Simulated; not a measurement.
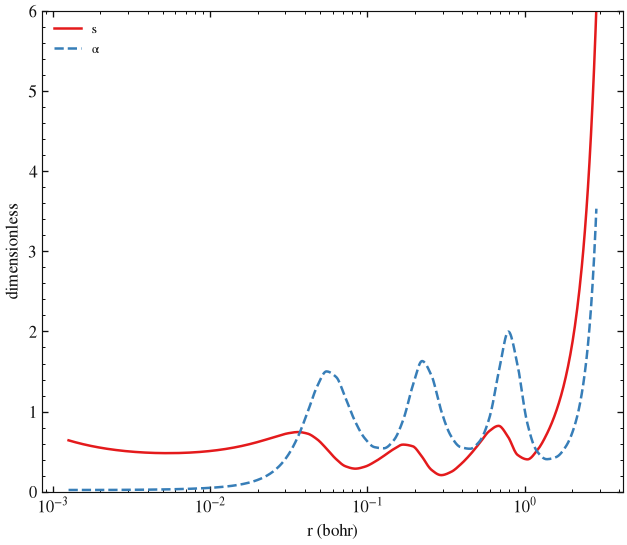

The Zr⁴⁺ ion in the configuration [Kr]. Method: scalar-relativistic Kohn-Sham, exchange-only PBE, spin-unpolarised, spherical densities, finite nucleus; computed with the in-house radial solver.

The plot shows the reduced density gradient s and the kinetic indicator α = (τ − τW)/τunif, the ingredients of GGAs and meta-GGAs.

Q: Describe it and give its main numbers.

Answer: s starts near 0.64 at the inner end, has maxima between the shells at r = 0.036 bohr (0.74), 0.17 bohr (0.59) and 0.68 bohr (0.82), and grows in the tail, to 6.0 at 2.9 bohr (off the top of the plot). α peaks at r = 0.055 bohr (1.5), 0.22 bohr (1.6) and 0.79 bohr (2.0), where shells overlap, and is small where one s orbital dominates. In the tail α rises again, to 3.5 at the end, as it does where the highest occupied level has l > 0.

Timing: the run behind this took 0.09 s of wall time on one thread (processor not recorded).
